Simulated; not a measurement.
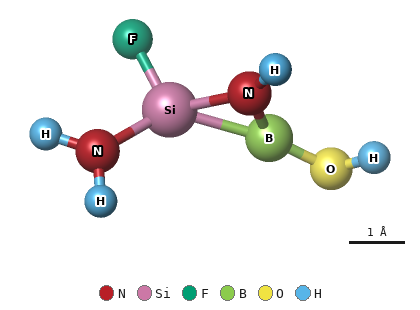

The structure (ball-and-stick view, seen on its broad side). Bond lengths as drawn: B–N 1.42 Å, B–O 1.35 Å, B–Si 1.90 Å, F–Si 1.60 Å, H–N 1.00 to 1.01 Å, H–O 0.96 Å and N–Si 1.69 to 1.73 Å.

## Single-point calculation of BSiN2H4OF

- system: BSiN2H4OF
- method: RKS RPBE/cc-pVTZ-rifit

Some settings of this run were made unusual or wrong on purpose. The geometry comes from this level: PBE0-D4/def2-TZVP.

**The program's output**
```
Functional definition: RPBE
  name "RPBE"
  cite "Hammer, Hansen & Nørskov, Phys. Rev. B 59, 7413 (1999) doi:10.1103/PhysRevB.59.7413"
  cite "Perdew, Burke & Ernzerhof, Phys. Rev. Lett. 77, 3865 (1996) doi:10.1103/PhysRevLett.77.3865"
  parameter kappa = 0.804
  parameter beta = 0.06672455060314922
  exchange = rpbe_x(kappa = kappa, mu = beta*pi^2/3)
  correlation = pbe_c(beta = beta)
636 factors; integrals over basis functions are off by at most 1.1e1 eV
mean field evaluation 1: about -16200.0259 eV, gradient 6.1e1 eV
mean field evaluation 2: about -16200.0206 eV, gradient 6.1e1 eV
mean field evaluation 4: about -16206.1031 eV, gradient 2.0e1 eV
mean field evaluation 8: about -16206.9219 eV, gradient 2.6e-1 eV
mean field evaluation 16: about -16206.9225 eV, gradient 6.1e-4 eV
mean field -16206.92251091 eV, -595.5934168292 hartree, gradient 1.6e-5 eV, S^2 0.000000; 0 other end points of the search recorded, 0 dependent functions left out
the calculation of the forces begins
reference -16206.92252894 eV, -595.5934174918 hartree; 27, 27 occupied and 620, 620 virtual orbitals, 636 factors
Total energy: -16206.92252894 eV, -595.5934174918 hartree
Atom 0 at    -0.147439    -2.042940    -0.141975 Å, force    -0.129673     0.426581    -0.005770 eV/Å
Atom 1 at    -0.482135    -0.411870    -0.445425 Å, force    -2.312435    -0.203877    -1.138465 eV/Å
Atom 2 at    -1.930978    -0.477383    -1.119917 Å, force     2.387894     0.122112     1.092204 eV/Å
Atom 3 at    -0.297261     0.765178     0.804303 Å, force    -0.044928    -0.163953    -0.051317 eV/Å
Atom 4 at     0.560270     1.167432    -0.254916 Å, force     0.413404     0.453465    -0.008371 eV/Å
Atom 5 at     1.428056     2.176478    -0.482861 Å, force    -0.443034    -0.624501    -0.065710 eV/Å
Atom 6 at     0.751821    -2.365436     0.168076 Å, force    -0.007350    -0.116499    -0.038038 eV/Å
Atom 7 at    -0.738680    -2.778412    -0.488603 Å, force     0.130589    -0.039425     0.042038 eV/Å
Atom 8 at    -0.548059     1.107885     1.723524 Å, force    -0.028399     0.044071     0.105626 eV/Å
Atom 9 at     1.487705     2.807767     0.240992 Å, force     0.033932     0.102027     0.067803 eV/Å
Dipole moment:     0.066640    -0.148951     0.490787 e Å
```

This output came from the following input.

**Input file**
```yaml
crystal:
  periodic: [false, false, false]
  atoms:
    - {symbol: N, position_ang: [-0.147439, -2.042940, -0.141975]}
    - {symbol: Si, position_ang: [-0.482135, -0.411870, -0.445425]}
    - {symbol: F, position_ang: [-1.930978, -0.477383, -1.119917]}
    - {symbol: N, position_ang: [-0.297261, 0.765178, 0.804303]}
    - {symbol: B, position_ang: [0.560270, 1.167432, -0.254916]}
    - {symbol: O, position_ang: [1.428056, 2.176478, -0.482861]}
    - {symbol: H, position_ang: [0.751821, -2.365436, 0.168076]}
    - {symbol: H, position_ang: [-0.738680, -2.778412, -0.488603]}
    - {symbol: H, position_ang: [-0.548059, 1.107885, 1.723524]}
    - {symbol: H, position_ang: [1.487705, 2.807767, 0.240992]}
basis:
  gaussian: {orbitals: cc-pVTZ-rifit, fitting: {mean_field: cc-pVTZ-jkfit}}
hamiltonian: {xc: {name: RPBE}}
scf: {lower_state_search: full}
output: {forces: true}
```

Command:
```bash
dft run in.yaml --threads 4 --pin off --events-out ev --progress --plain --max-ram 10444MiB
```

**What the run reported**

| quantity | value |
| --- | --- |
| outcome | converged |
| total energy | −16206.9225 eV |
| SCF solution under orbital rotations | stable |
| largest force (length of the vector) | 2.629 eV/Å |
| dipole moment | 2.48 D |
| hardware | 4 threads of Arm Neoverse V2, 23 GiB of memory available, shared host |
| wall time | 8 s (CPU time 24 s) |
| peak memory | 1.3 GiB |

A setting was made wrong on purpose: basis. The run converged all the same; its numbers are those of the faulty input and shouldn't be used.
